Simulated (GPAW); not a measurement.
# BaTiO₃: near-edge structure at the O K edge

BaTiO₃, tetragonal, space group P4mm (No. 99); a = 4.000 Å and c = 4.018 Å. Nearest to the absorbing atom are two Ti at 2.00 Å. The O K edge was computed with LDA in GPAW, from dipole transitions into the empty bands. One of the 10 atoms of the repeated cell carries a full core hole. Each line is drawn as a Gaussian of 0.9 eV full width that widens to 3.5 eV at 25 eV.

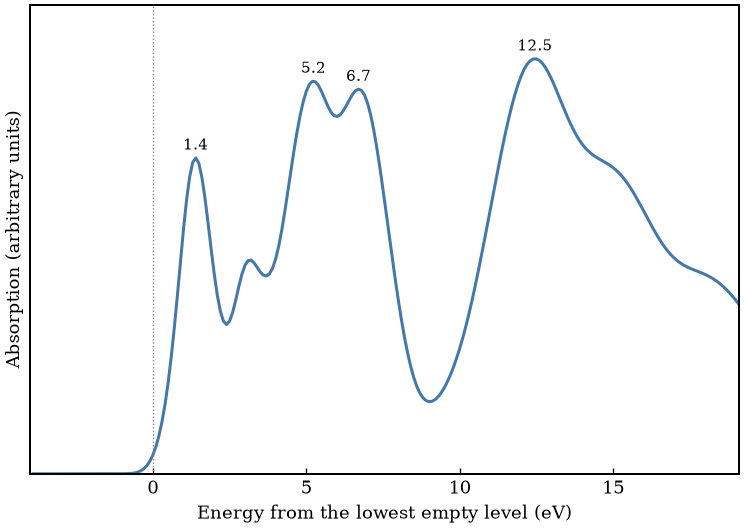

The dipole rule lets the 1s electron go into empty p states of the O atom alone. The strongest maximum lies 12.5 eV above the lowest empty level; further maxima stand at 1.4 eV, 3.2 eV, 5.2 eV and 6.7 eV. The maximum at 1.4 eV comes from O 2p character mixed into the empty d states of the Ti neighbours, which lie lowest in such a compound. With holes 5.7 Å apart the shape may not be converged with the size of the cell. This is one of two inequivalent O sites, and a measured spectrum would be the sum over all.

Measured cost of the runs behind these results (GPAW, LDA, BaTiO3, cutoff 500 eV), all on 4 MPI ranks of Intel Xeon Platinum 8488C (Sapphire Rapids), shared host:

| run | atoms | k-mesh | spectrum's k-mesh | empty bands | core hole | wall time |
| --- | --- | --- | --- | --- | --- | --- |
| SCF | 5 | 6×6×6 | – | – | – | 23 s |
| core-level spectrum | 10 | 4×4×4 | 6×6×6 | 90 | FCH | 2 min |
